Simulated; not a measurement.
# Cs₂TiF₆: the dielectric function

Cs₂TiF₆, trigonal, space group P3̄m1 (No. 164), a = 6.213 Å and c = 5.004 Å. The run used r²SCAN, for independent particles, on a mesh of 6 × 6 × 4 k-points, with Gaussian lines of 0.17 eV full width.

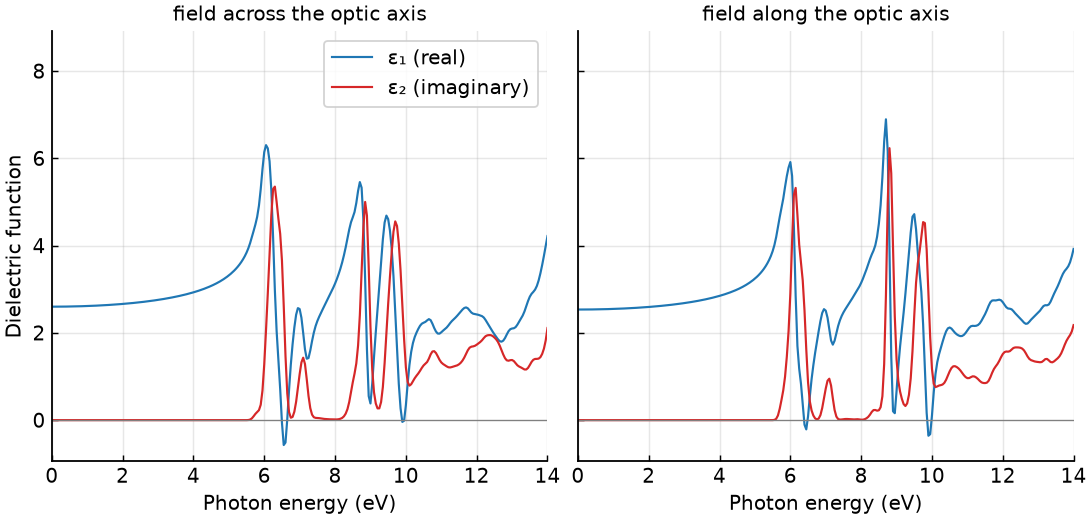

The curve of ε₁ starts from ε∞ = 2.60 with the field across the optic axis, which gives a refractive index of 1.61 for light well below the gap. ε₂ is largest at 6.3 eV, where it reaches 5.35, with further clear peaks at 8.9, 9.7 and 12.4 eV. ε₁ first turns negative at 6.5 eV. With the field along the optic axis, ε₁ starts from 2.53 (an index of 1.59). ε₂ is largest at 8.8 eV, where it reaches 6.23, with further clear peaks at 6.1, 9.8 and 10.6 eV. The smallest vertical gap on the mesh is 5.65 eV.

Small bumps, above all near the onset, can be left over from the k-mesh. No excitons are included, and in a crystal with so wide a gap they dominate the measured onset. Local fields are left out too. Since r²SCAN tends to underestimate gaps, a measured spectrum probably starts at higher energy, and what the run absorbs below the true gap is an error of the functional.

Unless a measurement is named, the values are calculated.

Run time: 58 s on 4 threads of Intel Xeon 6975P-C (Granite Rapids), shared host (SCF and optical response, r2SCAN, Cs2TiF6, 9 atoms, k-mesh 4×4×5, cutoff 500 eV, dense mesh 6×6×4).
